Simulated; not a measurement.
CH2O2: single-point calculation

The run: single-point calculation of CH2O2 (molecule in a box, 5 atoms in the cell). Method and program: DFT PBE+D3(BJ), scalar-relativistic, plane waves, PAW, no spin polarisation.

The structure derives from an entry of the Crystallography Open Database. It belongs to a series of runs on one base structure; here: the molecular layer at its places in the relaxed adsorbed structure. Figures and captions count atoms from 1; the log counts them from 0 in places.

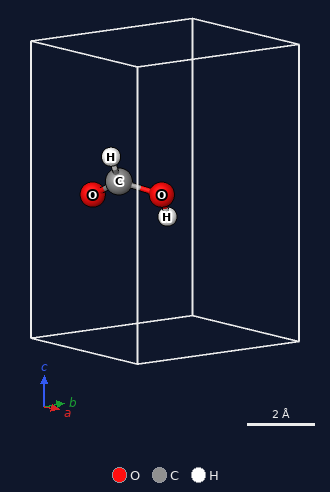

*The structure as given in the input (ball-and-stick view of the cell of the calculation, with the vacuum cut short, seen slightly off an axis).*

### The input
```yaml
crystal:
  lattice:
    - [8.0601468051, 0.0, 0.0]
    - [-4.0300734025, 6.9802918914, 0.0]
    - [0.0, 0.0, 27.7081764426]
  atoms:
    - { symbol: O, position: [0.448976165, 0.5140632652, 0.614493237] }
    - { symbol: C, position: [0.2881430085, 0.3541716945, 0.6282073408] }
    - { symbol: O, position: [0.1305667696, 0.2960752297, 0.6110126491] }
    - { symbol: H, position: [0.4126528174, 0.572765953, 0.5882357662] }
    - { symbol: H, position: [0.3221105882, 0.2833762159, 0.6576971243] }
basis:
  ecutwfc: 420
kpoints:
  mp_grid: { grid: [3, 3, 1] }
hamiltonian:
  xc: pbe
  dispersion: d3bj
scf:
  occupations: { method: gaussian, width: 0.1 }
output:
  forces: true
  eigenvalues: true
  write_density: true
  volumetric_format: npy
efield:
  axis: 3
  dipole_correction: true
  ramp_width: 0.04
```

Run as:
```bash
dft run input.yaml --threads 4 --pin off --max-ram 10240MiB --backend cpu --events-out ev --progress --plain --runs-dir out
```

### What the program printed
```
Engine: dft, x86_64-unknown-linux-gnu
Pseudopotentials: kind: paw
Pseudopotential: O, paw, valence charge 6, recommended cutoff 420 eV (normal), O.paw
Pseudopotential: C, paw, valence charge 4, recommended cutoff 420 eV (normal), C.paw
Pseudopotential: H, paw, valence charge 1, recommended cutoff 420 eV (normal), H.paw
Functional definition: PBE
  parameter kappa = 0.804
  parameter beta = 0.06672455060314922
  exchange = pbe_x(kappa = kappa, mu = beta*pi^2/3)
  correlation = pbe_c(beta = beta)
Crystal: 5 atoms, lattice volume = 1558.922 Å³
Basis set: ecut = 420 eV, 30519 PW (Γ), exchange–correlation on 108×108×384 points (8 copies of the dense FFT grid, shifted against one another)
Bands: 14, of which v1, the nominal top of the filled ones, is band 9 counted from 1 (8 counted from 0)
Symmetry: 1 space group operations
Space group: P1 (ITA 1), of the structure as read, at distance tolerance 1.2e-4 Å
k-points: 5 of 9 (time reversal used)
Non-local potential: O, projectors of the file, l = 0: 2, l = 1: 2, l = 2: 1
Non-local potential: C, projectors of the file, l = 0: 2, l = 1: 2, l = 2: 1
Non-local potential: H, projectors of the file, l = 0: 2, l = 1: 1
PAW form: soft (Blöchl's): semilocal exchange-correlation on the pseudo side does not see the compensation charge
PAW one-centre angular grid: O, 110 points (default); XC on 64 Gauss nodes
PAW one-centre angular grid: C, 110 points (default); XC on 64 Gauss nodes
PAW one-centre angular grid: H, 110 points (default); XC on 64 Gauss nodes
Initial density: superposition of atomic densities (neutral atoms: chi_scale 0, normalization atom), corrected by the library's trained network
Initial wavefunctions: pseudopotential atomic-orbital guess
Functional: x = pbe(κ = 0.804, μ = 0.2195149727645171), c = pbe(β = 0.06672455060314922)
SCF iter   1: F=—  HF=-1416.716017 eV  |F-HF|=—  |Δ(HF+E_count)|=         —  Δρ=1.86e-3  dr2=7.36e-2  ethr=1.77e-3  p=-0.056 e·Å  D=-6.53e-3 V/Å  ΔV_dip=0.18 eV  dr2_dipole=6.38e-4  V_vac-E_F(+/−)=4.34/4.16 eV  ⟨swp⟩=7.4  Hψ=522  notcnv=0
efield: sawtooth ramp at fractional position 0.1030 (placed from the atoms, in the widest stretch of the axis that holds none; the zero of the levels goes with the place), width 0.0400; the density the first Hamiltonian is built on has a dipole p = -0.056 e·Å; the dipole correction subtracts the counter field D = -6.53e-3 V/Å, which shifts the + side's vacuum level by +0.18 eV against the − side's; the planar-averaged density in the ramp window peaks in size at 1.6e-7 e/Å³
preconditioner: auto → Resta (q_TF=auto, 1.297 Å⁻¹)  ε∞=1.1  [insulator: Δε(μ)=5.468 eV  Ē_g=10.687 eV  σ=0.100 eV  W_gap=1.00  n_scr=64 (ndim 8)  ℏωp=3.5 eV  f_vac=0.922  D(μ)=0.00/eV (n_scr^D=0)  ε∞_Penn≈1.1  vacuum switching on, ρ_ref=8.3e-3 e/Å³]
SCF iter   2: F=—  HF=-1416.722703 eV  |F-HF|=—  |Δ(HF+E_count)|=   6.69e-3  Δρ=2.47e-3  dr2=8.19e-2  ethr=4.09e-4  p=-0.005 e·Å  D=-5.93e-4 V/Å  ΔV_dip=0.02 eV  dr2_dipole=1.76e-6  V_vac-E_F(+/−)=4.10/4.09 eV  ⟨swp⟩=2.2  Hψ=167  notcnv=0  defer=4
SCF iter   3: F=—  HF=-1416.705816 eV  |F-HF|=—  |Δ(HF+E_count)|=   1.69e-2  Δρ=3.71e-4  dr2=1.52e-3  ethr=4.09e-4  p=-0.010 e·Å  D=-1.17e-3 V/Å  ΔV_dip=0.03 eV  dr2_dipole=5.51e-5  V_vac-E_F(+/−)=4.20/4.17 eV  ⟨swp⟩=2.0  Hψ=98  notcnv=0  defer=4
SCF iter   4: F=—  HF=-1416.708628 eV  |F-HF|=—  |Δ(HF+E_count)|=   2.81e-3  Δρ=1.69e-4  dr2=3.33e-4  ethr=8.44e-6  p=0.014 e·Å  D=1.66e-3 V/Å  ΔV_dip=-0.05 eV  dr2_dipole=6.60e-7  V_vac-E_F(+/−)=4.16/4.21 eV  ⟨swp⟩=2.2  Hψ=172  notcnv=0  defer=5
SCF iter   5: F=—  HF=-1416.708634 eV  |F-HF|=—  |Δ(HF+E_count)|=   5.81e-6  Δρ=6.43e-5  dr2=3.39e-5  ethr=1.85e-6  p=0.016 e·Å  D=1.82e-3 V/Å  ΔV_dip=-0.05 eV  dr2_dipole=2.45e-7  V_vac-E_F(+/−)=4.16/4.21 eV  ⟨swp⟩=2.0  Hψ=95  notcnv=0  defer=5
SCF iter   6: F=—  HF=-1416.708762 eV  |F-HF|=—  |Δ(HF+E_count)|=   1.28e-4  Δρ=1.80e-5  dr2=4.57e-6  ethr=1.88e-7  p=0.017 e·Å  D=1.99e-3 V/Å  ΔV_dip=-0.06 eV  dr2_dipole=4.31e-9  V_vac-E_F(+/−)=4.16/4.22 eV  ⟨swp⟩=2.0  Hψ=110  notcnv=0  defer=5
SCF iter   7: F=—  HF=-1416.708772 eV  |F-HF|=—  |Δ(HF+E_count)|=   1.08e-5  Δρ=3.86e-6  dr2=2.16e-7  ethr=2.54e-8  p=0.018 e·Å  D=2.03e-3 V/Å  ΔV_dip=-0.06 eV  dr2_dipole=1.40e-10  V_vac-E_F(+/−)=4.16/4.22 eV  ⟨swp⟩=2.0  Hψ=95  notcnv=0  defer=5
SCF iter   8: F=-1416.708773 eV  HF=-1416.708773 eV  |F-HF|=3.82e-9  |Δ(HF+E_count)|=   5.88e-7  Δρ=8.48e-7  dr2=7.55e-9  ethr=5.56e-10  p=0.018 e·Å  D=2.04e-3 V/Å  ΔV_dip=-0.06 eV  dr2_dipole=9.17e-13  V_vac-E_F(+/−)=4.16/4.22 eV  ⟨swp⟩=17.2  Hψ=507  notcnv=0
SCF 1 converged in 8 iterations: F = -1416.708773 eV  dr2 = 7.55e-9
  greatest PAW one-centre occupation: 0.879 electrons in one spin orbital (limit 2), on the O atom at site 2 (counted from 0), in its partial waves of l = 0
```

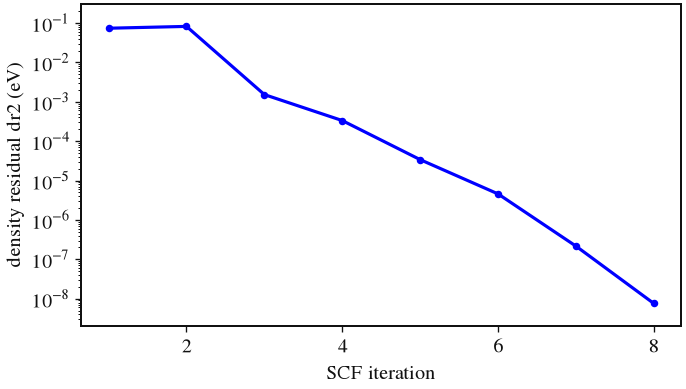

*Convergence of the self-consistent field: density residual dr2 against the SCF iteration.*

The residual falls almost steadily, with no more than small rises.

```
SCF converged after 8 iterations
Free energy (F): -1416.708773 eV
Harris-Foulkes:  -1416.708773 eV  (|F-HF|=3.82e-9)
Internal energy: -1416.708773 eV  (E = F + TS)
E sigma→0 (E₀):  -1416.708773 eV
Fermi energy:    -4.003243 eV
Dipole field:    D = 0.002041 V/Å  (p = 0.017584 e·Å, saw-weighted, corrected)
Work function:   Φ+ = 4.1602 eV   Φ− = 4.2168 eV
Levels:          The Fermi level and band energies are counted from a zero that moves with the ramp; work functions are not
--- Per-component energies (eV) ---
  E_band       = -258.610015
  E_kinetic    = 464.501474
  E_local      = -4402.814199  (includes V_loc(G=0)·N_el)
  E_nonlocal   = 127.154473
  E_hartree    = 1949.374855
  E_xc         = -210.175532
  E_vxc        = -266.258307  (∫ρ·V_xc dr)
  E_paw        = -416.846780  (= ΣΔE_a)
  E_vpaw       = -79.947814  (= ΣTr[D̂ρ^β])
  E_aug_tail   = 0.002359  (compensation charges beyond the density's cutoff)
  E_efield     = 0.000018  (sawtooth field / dipole correction)
  E_vefield    = 0.005782  (∫n·V_field dr)
  E_ewald      = 1072.146405
  E_disp       = -0.051846  (pairwise vdW)
  E_smearing   = -0.000000  (= −TS)
  E_closure    = -0.000000  (closes the sum)
  Σ components = -1416.708773   (vs F -1416.708773, Δ=0.00e0)
--- Forces (eV/Å), atoms counted from 1 ---
  atom   1  O     -0.13824546     0.25495033    -0.29637205
  atom   2  C     -0.21153219    -0.17992342    -0.04145334
  atom   3  O      0.15234958     0.08000437     0.05970835
  atom   4  H      0.19239621    -0.17054097     0.28307148
  atom   5  H      0.00501964     0.01550235    -0.00490941
  max |Σ_I F_I| component: 4.50e-5 eV/Å
--- Band table (eV; the first three rows and the last of 5) ---
  k-point 0: bands = ["-27.8132", "-25.5618", "-16.3856", "-12.5954", "-11.7907", "-10.9040", "-9.6658", "-7.9203", "-6.6668", "-1.3423", "-0.6819", "-0.0878", "0.2260", "0.5043"]
  k-point 1: bands = ["-27.8131", "-25.5618", "-16.3855", "-12.5951", "-11.7902", "-10.9041", "-9.6665", "-7.9204", "-6.6694", "-1.3343", "-0.4973", "0.1651", "0.5647", "0.6501"]
  k-point 2: bands = ["-27.8131", "-25.5618", "-16.3855", "-12.5952", "-11.7899", "-10.9041", "-9.6670", "-7.9200", "-6.6694", "-1.3381", "-0.4516", "0.1454", "0.5655", "0.6827"]
  k-point 4: bands = ["-27.8132", "-25.5618", "-16.3856", "-12.5954", "-11.7904", "-10.9042", "-9.6660", "-7.9198", "-6.6664", "-1.3324", "-0.4703", "0.1321", "0.5660", "0.6401"]
```

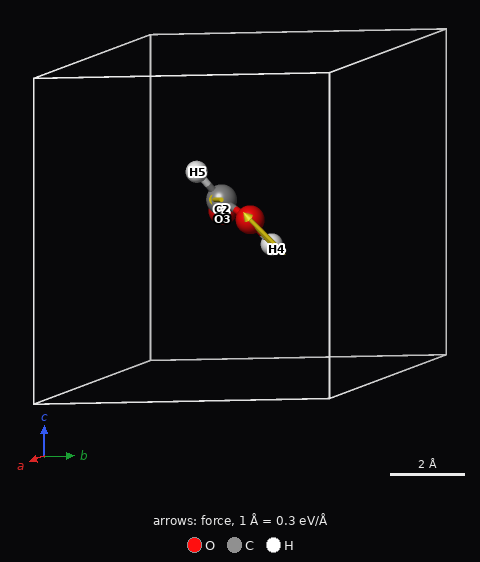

*Forces on the atoms as yellow arrows (ball-and-stick view of the cell of the calculation, with the vacuum cut short, seen slightly off an axis; atoms are numbered from 1 in the order of the input); the smallest are left out.*

The largest act on O1 (0.41 eV/Å); H4 (0.38 eV/Å); C2 (0.28 eV/Å); O3 (0.18 eV/Å). The geometry is not a stationary point of this energy.

### Summary

| quantity | value |
| --- | --- |
| outcome | converged |
| electrons treated | 18 |
| free energy | −1416.7088 eV |
| Fermi energy | −4.003 eV |
| gap on the k-point mesh | 5.32 eV |
| largest force (length of the vector) | 0.415 eV/Å |
| hardware | 4 threads of Intel Xeon @ 2.70GHz, 189 GiB of memory available, shared host |
| wall time | 9.1 s (CPU time 31 s) |
| peak memory | 1.4 GiB |
